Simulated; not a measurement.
**The cluster C₅Si₃: trial inputs and their diagnosis**

Aim: try 3 inputs for the cluster C₅Si₃ as typed, read how each ends, and find what has to change.

Program: an electronic-structure code, Gaussian basis. Level of theory: the settings change from run to run. These are calculated values, not measurements.

1 further run of the same task is left out (set aside as unsound or not needed).

## Step 1: The geometry

The geometry comes from an earlier relaxation with PBE-D4/def2-SVP; it is a stationary point, not always the lowest conformer.

8 atoms, charge 0, spin multiplicity 1.

Atoms are counted from 1 here; the program's logs count them from 0.

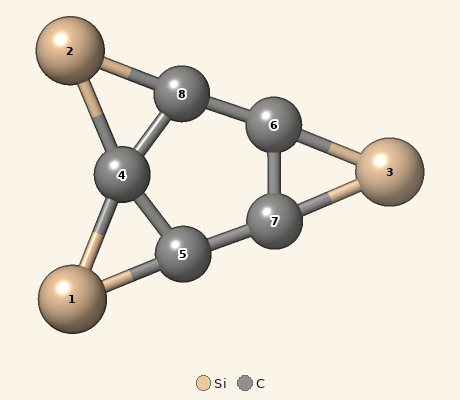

The geometry (silicon light orange, carbon grey); atoms are numbered from 1 in the order of the file.

## Step 2: Attempt 1

Input file in.yaml:

```yaml
crystal:
  periodic: [false, false, false]
  atoms:
    - {symbol: Si, position_ang: [-2.550321, 0.463788, 0.151312]}
    - {symbol: Si, position_ang: [0.438270, 2.552335, 0.188794]}
    - {symbol: Si, position_ang: [1.641360, -2.343976, -0.264273]}
    - {symbol: C, position_ang: [-0.625263, 0.892909, 0.100592]}
    - {symbol: C, position_ang: [-1.078244, -0.509941, 0.006237]}
    - {symbol: C, position_ang: [1.240920, -0.541850, -0.099321]}
    - {symbol: C, position_ang: [0.849214, 0.887025, 0.080556]}
    - {symbol: C, position_ang: [0.849214, 0.837025, 0.030556]}
basis:
  gaussian: {orbitals: cc-pVDZ}
hamiltonian: {xc: {name: B2GP-PLYP}}
scf: {omitted_lower_state_checks: [starts]}
output: {forces: true}
```

On the command line:

```
> dft run in.yaml --threads 4 --pin off --events-out ev --progress --plain --max-ram 8704MiB
```

Log (excerpt; [...] marks lines left out):

```text
Functional definition: B2GP-PLYP
  name "B2GP-PLYP"
  cite "Karton, Tarnopolsky, Lamère, Schatz & Martin, J. Phys. Chem. A 112, 12868 (2008) doi:10.1021/jp801805p"
  cite "Becke, Phys. Rev. A 38, 3098 (1988) doi:10.1103/PhysRevA.38.3098"
  cite "Lee, Yang & Parr, Phys. Rev. B 37, 785 (1988) doi:10.1103/PhysRevB.37.785"
[...]
1218 factors; integrals over basis functions are off by at most 7.9e-4 eV
[...]
a density is far from that of the atoms, so the factors are made again for it
1462 factors; integrals over basis functions are off by at most 3.9e-4 eV
[...]
mean field -23474.29133760 eV, -862.6642952105 hartree, gradient 5.8e-6 eV, S^2 0.000000; 1 other end points of the search recorded, 0 dependent functions left out; unrestricted orbitals would lower it
20 core orbitals not correlated: weight in the atoms' cores, before any rotation towards them, 0.734 or more for the frozen orbitals, at most 0.031 for the correlated occupied ones
reference -23474.29146726 eV, -862.6642999756 hartree; 16, 16 occupied and 88, 88 virtual orbitals, 1462 factors
second order -26.16953139 eV of doubles, -0.00000000 eV of singles
[...]
Total energy: -23483.71249856 eV, -863.0105164901 hartree
Atom 0 at    -2.550321     0.463788     0.151312 Å, force    -1.304642     0.828901     0.220404 eV/Å
Atom 1 at     0.438270     2.552335     0.188794 Å, force    -1.853796    -1.696050     0.692661 eV/Å
Atom 2 at     1.641360    -2.343976    -0.264273 Å, force    -1.275858     5.170669     0.566453 eV/Å
Atom 3 at    -0.625263     0.892909     0.100592 Å, force   -11.293758     0.750691     0.979707 eV/Å
Atom 4 at    -1.078244    -0.509941     0.006237 Å, force     6.184888     4.637403     0.354220 eV/Å
Atom 5 at     1.240920    -0.541850    -0.099321 Å, force    -1.013191    -6.665560    -6.775226 eV/Å
Atom 6 at     0.849214     0.887025     0.080556 Å, force   -89.637707 69451.883711 69269.662842 eV/Å
Atom 7 at     0.849214     0.837025     0.030556 Å, force   100.194065 -69454.909765 -69265.701062 eV/Å
Dipole moment:    -0.007330     0.605954     0.065083 e Å
Checks for a lower state left out: starts
```

Wall time 31 s (4 threads of Arm Neoverse V1, shared host).

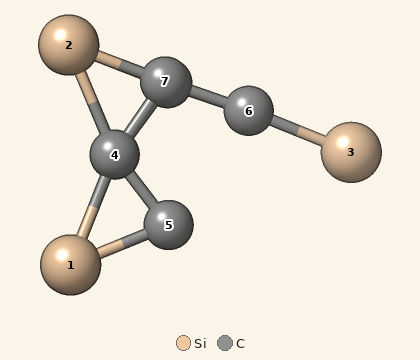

The geometry of this input.

Diagnosis: It ended without an error, which proves nothing about the input. One atom was put on top of another. The shortest distance is 0.07 Å (C7–C8), against 1.41 Å in the relaxed molecule. Its energy is no property of the relaxed molecule. To mend it, restore the atom's position.

## Step 3: Attempt 2

Input file in.yaml:

```yaml
crystal:
  periodic: [false, false, false]
  atoms:
    - {symbol: Si, position_ang: [-2.550321, 0.463788, 0.151312]}
    - {symbol: Si, position_ang: [0.438270, 2.552335, 0.188794]}
    - {symbol: Si, position_ang: [1.641360, -2.343976, -0.264273]}
    - {symbol: C, position_ang: [-0.625263, 0.892909, 0.100592]}
    - {symbol: C, position_ang: [-1.078244, -0.509941, 0.006237]}
    - {symbol: C, position_ang: [1.240920, -0.541850, -0.099321]}
    - {symbol: C, position_ang: [0.084064, -1.350300, -0.113906]}
    - {symbol: C, position_ang: [0.849214, 0.837025, 0.030556]}
basis:
  gaussian: {orbitals: cc-pVTZ-DK, fitting: {mean_field: cc-pVTZ-jkfit}}
total_charge: -1
magnetization: {spin_polarized: true, initial_magnetization: 1}
hamiltonian: {xc: {name: wB97X-D}, dispersion: d4}
scf: {lower_state_search: full}
output: {forces: true}
```

The command is unchanged.

Log:

```text
Error: YAML parse error: error: line 16 column 19: hamiltonian.xc: no functional is named "wB97X-D"; the names, which are not case-sensitive, are SVWN5, SPW92, PBE, PBE0, PBEsol, revPBE, revPBE0, RPBE, rPW86-PBE, HSE06, wPBEh, LC-wPBE, HISS, HF, BLYP, B3LYP, B3LYP5, BHLYP, CAM-B3LYP, r2SCAN, r2SCANh, r2SCAN0, r2SCAN50, B97, wB97, wB97X, wB97X-V, B97M-V, wB97M-V, B2PLYP, B2GP-PLYP, PBE0-DH, PBE-QIDH
  --> <input>:16:19
   |
14 | total_charge: -1
15 | magnetization: {spin_polarized: true, initial_magnetization: 1}
16 | hamiltonian: {xc: {name: wB97X-D}, dispersion: d4}
   |                   ^ hamiltonian.xc: no functional is named "wB97X-D"; the names, which are not case-sensitive, are SVWN5, SPW92, PBE, PBE0, PBEsol, revPBE, revPBE0, RPBE, rPW86-PBE, HSE06, wPBEh, LC-wPBE, HISS, HF, BLYP, B3LYP, B3LYP5, BHLYP, CAM-B3LYP, r2SCAN, r2SCANh, r2SCAN0, r2SCAN50, B97, wB97, wB97X, wB97X-V, B97M-V, wB97M-V, B2PLYP, B2GP-PLYP, PBE0-DH, PBE-QIDH
17 | scf: {lower_state_search: full}
18 | output: {forces: true}
   |
```

It took 0.05 s on 4 threads of Arm Neoverse V1, shared host.

What is wrong: The program refused the input. The method's name isn't one that the program takes here. It also asks for charge -1 and multiplicity 2, another species or state than the molecule above. Cure: name a functional that the program knows, and set charge and spin to those of the species named.

## Step 4: Attempt 3

Input file in.yaml:

```yaml
crystal:
  periodic: [false, false, false]
  atoms:
    - {symbol: Si, position_ang: [-2.550321, 0.463788, 0.151312]}
    - {symbol: Si, position_ang: [0.438270, 2.552335, 0.188794]}
    - {symbol: Si, position_ang: [1.641360, -2.343976, -0.264273]}
    - {symbol: C, position_ang: [-0.625263, 0.892909, 0.100592]}
    - {symbol: C, position_ang: [-1.078244, -0.509941, 0.006237]}
    - {symbol: C, position_ang: [1.240920, -0.541850, -0.099321]}
    - {symbol: C, position_ang: [0.084064, -1.350300, -0.113906]}
    - {symbol: C, position_ang: [0.849214, 0.837025, 0.030556]}
basis:
  gaussian: {orbitals: def2-TZVPPP}
hamiltonian: {xc: {name: PBEsol}}
accuracy: high
scf: {omitted_lower_state_checks: [starts]}
output: {forces: true}
```

Launched as before.

Log:

```text
Error: <dir> can't be read: No such file or directory (os error 2)
```

It took 0.05 s on 4 threads of Arm Neoverse V1, shared host.

What is wrong: Nothing was computed: the input was turned down at the start. It says: «<dir> can't be read: No such file or directory (os error 2)» No basis of that name is known. The cure: choose a basis that the program's library holds for every element.

## Step 5: Summary

```
attempt               level      ended                                                    cause    time
      1   B2GP-PLYP/cc-pVDZ  converged                       one atom was put on top of another    31 s
      2  wB97X-D/cc-pVTZ-DK    refused  the method's name isn't one that the program takes here  0.05 s
      3  PBEsol/def2-TZVPPP    refused                           no basis of that name is known  0.05 s
```

**Reading.** 1 converged, 2 refused. A refusal costs next to no computing time. The dangerous case is the input that converges on a wrong geometry, charge, spin, basis or grid: often only a look at the input shows it.
